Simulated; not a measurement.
# Energy of CoW3 along an even scaling of the cell

System: CoW3 (Pm-3m, 4 atoms in the cell).
Method: Kohn-Sham DFT of a periodic cell, PBE, built-in PAW, spin-polarised.

The 6 runs differ only in the geometry, by an even scaling of the cell at fixed fractional positions. The structure derives from a Materials Project entry.

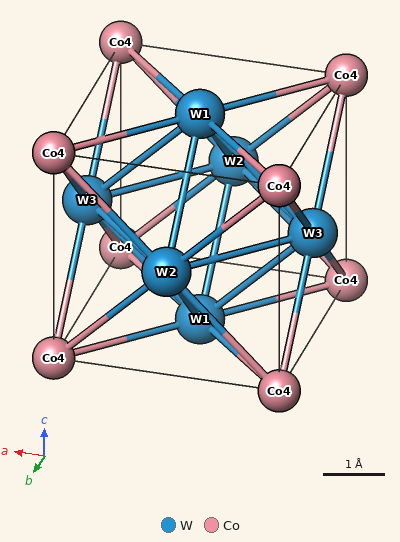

Figure 1. The structure of run 4 (ball-and-stick view of the cell of the calculation, seen at an oblique angle; atoms are numbered from 1 in the order of the input).

**Input of run 4**
```yaml
crystal:
  lattice:
    - [3.907351, 0.0, 0.0]
    - [0.0, 3.907351, 0.0]
    - [0.0, 0.0, 3.907351]
  atoms:
    - { symbol: W, position: [0.5, 0.5, 0.0] }
    - { symbol: W, position: [0.5, 0.0, 0.5] }
    - { symbol: W, position: [0.0, 0.5, 0.5] }
    - { symbol: Co, position: [0.0, 0.0, 0.0], spin: 2.0 }
hamiltonian:
  xc: pbe
  pseudopotentials: { kind: paw }
magnetization:
  spin_polarized: true
kpoints:
  mp_grid: { grid: [7, 7, 7] }
scf:
  occupations: { method: fermi_dirac, width: 0.05 }
output:
  forces: true
  stress: true
  eigenvalues: true
```

Command:
```bash
dft run input.yaml --threads 2 --pin off --max-ram 5120MiB --backend cpu --events-out ev --progress --plain --runs-dir out
```

Run 3 differs from it as follows:
```diff
-    - [3.907351, 0.0, 0.0]
-    - [0.0, 3.907351, 0.0]
-    - [0.0, 0.0, 3.907351]
+    - [3.8811263776, 0.0, 0.0]
+    - [0.0, 3.8811263776, 0.0]
+    - [0.0, 0.0, 3.8811263776]
```

**Results, with one run withheld**

| run | volume per atom (Å³) | free energy per atom, from the lowest run given (meV) | pressure (GPa) |
| --- | --- | --- | --- |
| 1 | 14.019 | 40.90 | 17.41 |
| 2 | 14.317 | 15.19 | 10.34 |
| 3 | 14.615 | ? | ? |
| 4 | 14.914 | 0.00 | −1.75 |
| 5 | 15.510 | 25.38 | −11.54 |
| 6 | 15.809 | 50.82 | −15.71 |

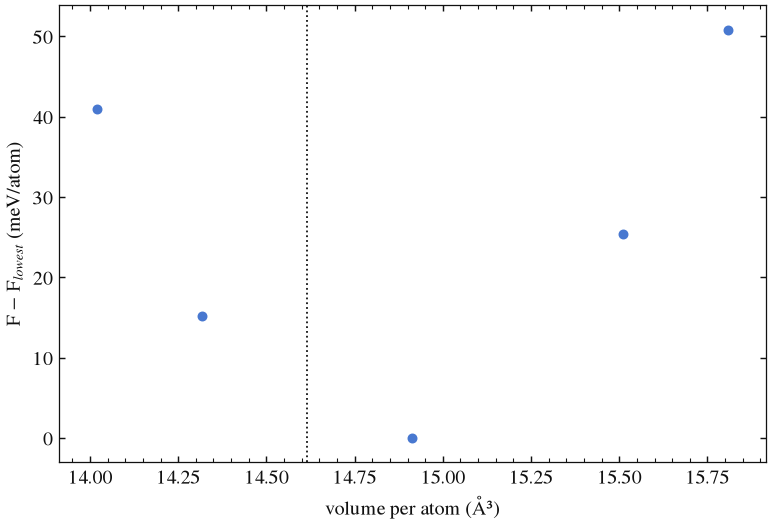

Figure 2. Free energy per atom of the runs given; the dotted line marks run 3.

What should run 3 give?

A cubic polynomial in V^(−2/3) (the Birch–Murnaghan form), fitted to the 5 runs given, misses them by at most 0.01 meV per atom. With x = V^(−2/3) − 0.16524 Å⁻², it reads F = −0.24048 − 1084.3 x + 1.0543e+06 x² + 1.063e+06 x³ (meV per atom). At run 3 it gives 1.97 meV per atom, and the run itself gives 1.95. The slope of the fit gives a pressure −dF/dV of 3.97 GPa there, and the run prints 3.97 GPa. The fit has its minimum at 14.819 Å³ per atom, where V d²F/dV² gives 279 GPa: the bulk modulus at this level, since symmetry fixes the shape and the positions.

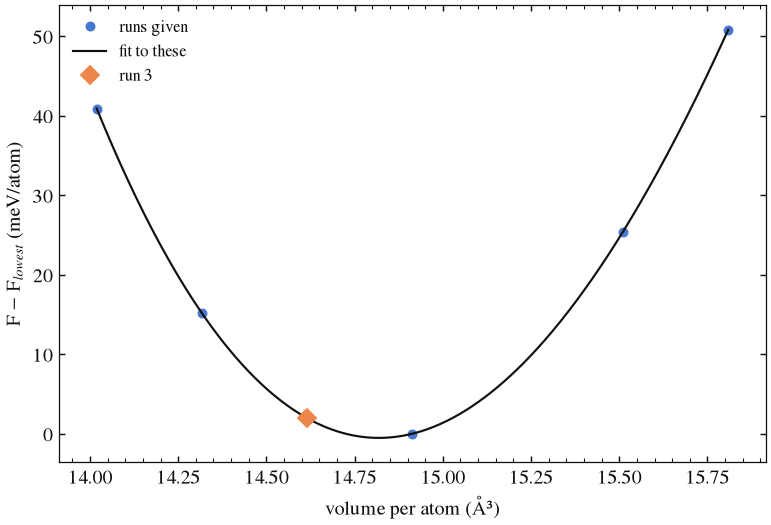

Figure 3. The fit and the withheld run.

**Output, shortened to warnings, some set-up lines, iterations and results (run 3)**
```
WARN: the starting moments were not kept: the SCF closed with an absolute magnetisation of 8.2e-6 μB, where they sum to 2 μB in size (1 site). That is at most 0.1 of that sum. Measured as dr2_m measures the in/out step, that magnetisation stands 1.2e-10 eV from none, at or under the dr2_threshold of 1.0e-7 eV: it is no larger than a step whose dr2_m would equal this threshold. The system may hold …
Basis set: ecut = 420 eV, 1189 PW (Γ), exchange–correlation on 54×54×54 points (8 copies of the dense FFT grid, shifted against one another)
Symmetry: 48 space group operations
k-points: 20 of 343
Initial density: superposition of atomic densities (chi_scale 0.1, normalization cell)
[...]
SCF iter   1: F=—  HF=-36279.990034 eV  |F-HF|=—  |Δ(HF+E_count)|=         —  Δρ=9.13e-2 (↑9.13e-2 ↓4.08e-2)  dr2=2.59e0  dr2_m=1.81e0  M=0.824 μB ∫|m|=1.082 μB  β_m=0.30  …
SCF iter   2: F=—  HF=-36279.086354 eV  |F-HF|=—  |Δ(HF+E_count)|=   9.04e-1  Δρ=6.05e-2 (↑5.32e-2 ↓6.05e-2)  dr2=1.14e0  dr2_m=1.48e0  M=0.611 μB ∫|m|=0.880 μB  β_m=0.61  …
SCF iter   3: F=—  HF=-36279.451534 eV  |F-HF|=—  |Δ(HF+E_count)|=   3.65e-1  Δρ=4.78e-2 (↑3.50e-2 ↓4.78e-2)  dr2=5.71e-1  dr2_m=8.42e-1  M=0.327 μB ∫|m|=0.591 μB  β_m=0.56  …
SCF iter   4: F=—  HF=-36279.609916 eV  |F-HF|=—  |Δ(HF+E_count)|=   1.58e-1  Δρ=1.48e-2 (↑2.57e-3 ↓1.48e-2)  dr2=1.63e-1  dr2_m=3.31e-2  M=0.138 μB ∫|m|=0.253 μB  β_m=0.71  …
SCF iter   5: F=—  HF=-36279.577979 eV  |F-HF|=—  |Δ(HF+E_count)|=   3.19e-2  Δρ=1.13e-2 (↑1.13e-2 ↓4.64e-3)  dr2=8.61e-2  dr2_m=6.26e-3  M=0.081 μB ∫|m|=0.139 μB  β_m=0.86  …
[... 30 lines ...]
SCF iter  21: F=—  HF=-36279.599514 eV  |F-HF|=—  |Δ(HF+E_count)|=   6.97e-6  Δρ=1.30e-4 (↑1.30e-4 ↓8.35e-5)  dr2=2.66e-5  dr2_m=3.06e-7  M=0.002 μB ∫|m|=0.003 μB  β_m=0.62  …
SCF iter  22: F=—  HF=-36279.599513 eV  |F-HF|=—  |Δ(HF+E_count)|=   8.75e-7  Δρ=1.29e-5 (↑1.29e-5 ↓8.78e-6)  dr2=2.93e-7  dr2_m=7.85e-9  M=0.000 μB ∫|m|=0.000 μB  β_m=0.81  …
SCF iter  23: F=-36279.599513 eV  HF=-36279.599513 eV  |F-HF|=2.95e-9  |Δ(HF+E_count)|=   2.56e-9  Δρ=1.94e-6 (↑1.76e-6 ↓1.94e-6)  dr2=5.48e-9  dr2_m=5.57e-10  M=-0.000 μB …
SCF iter  24: F=-36279.599513 eV  HF=-36279.599513 eV  |F-HF|=3.35e-10  |Δ(HF+E_count)|=  6.18e-10  Δρ=4.52e-7 (↑3.46e-7 ↓4.52e-7)  dr2=3.95e-10  dr2_m=5.04e-12  M=0.000 μB …
SCF 2 converged in 24 iterations: F = -36279.599513 eV  dr2 = 3.95e-10
WARN: the starting moments were not kept: the SCF closed with an absolute magnetisation of 8.2e-6 μB, where they sum to 2 μB in size (1 site). That is at most 0.1 of that sum. Measured as dr2_m measures the in/out step, that magnetisation stands 1.2e-10 eV from none, at or under the dr2_threshold …
SCF converged after 14 iterations
Magnetization: 0.0000 μB (29.5000 up, 29.5000 down)
Absolute magnetization: 0.0000 μB (∫|ρ↑−ρ↓|, with the PAW one-centre terms)
Spin contamination: 0.0000 ħ² per cell (⟨S²⟩ above its minimum at these occupations)
Per-site moments (μB) at R_I (Å): [(-1.29013687381958e-7, 1.1320529468502132), (-1.2901368713474451e-7, 1.1320529468502132), (-1.290136873628218e-7, 1.1320529468502132), (6.673563160804535e-6, 1.1320529468502132)]
Free energy (F): -36279.599513 eV
Harris-Foulkes:  -36279.599513 eV  (|F-HF|=1.39e-9)
Internal energy: -36279.565328 eV  (E = F + TS)
E sigma→0 (E₀):  -36279.582421 eV
Entropy (-TS):   -0.034184 eV (-8.546 meV/atom)
Fermi energy:    21.442459 eV
--- Per-component energies (eV) ---
  E_band       = -464.800736
  E_kinetic    = 1806.334304
  E_local      = -4955.563957  (includes V_loc(G=0)·N_el)
  E_nonlocal   = 454.653190
  E_hartree    = 2006.644737
  E_xc         = -960.477331
  E_vxc        = -922.525996  (∫ρ·V_xc dr)
[...]
```

The program warns: some starting moments were not kept. Spin–orbit coupling is left out, which matters for W.

Time and hardware: 6 timed runs behind this (PBE single point; inputs of 4 atoms) needed 7.4 to 11 s of wall time each (median 8.3 s), on 2 threads of Intel Xeon Platinum 8488C (Sapphire Rapids). The hosts were shared with other jobs. The program was a development build.
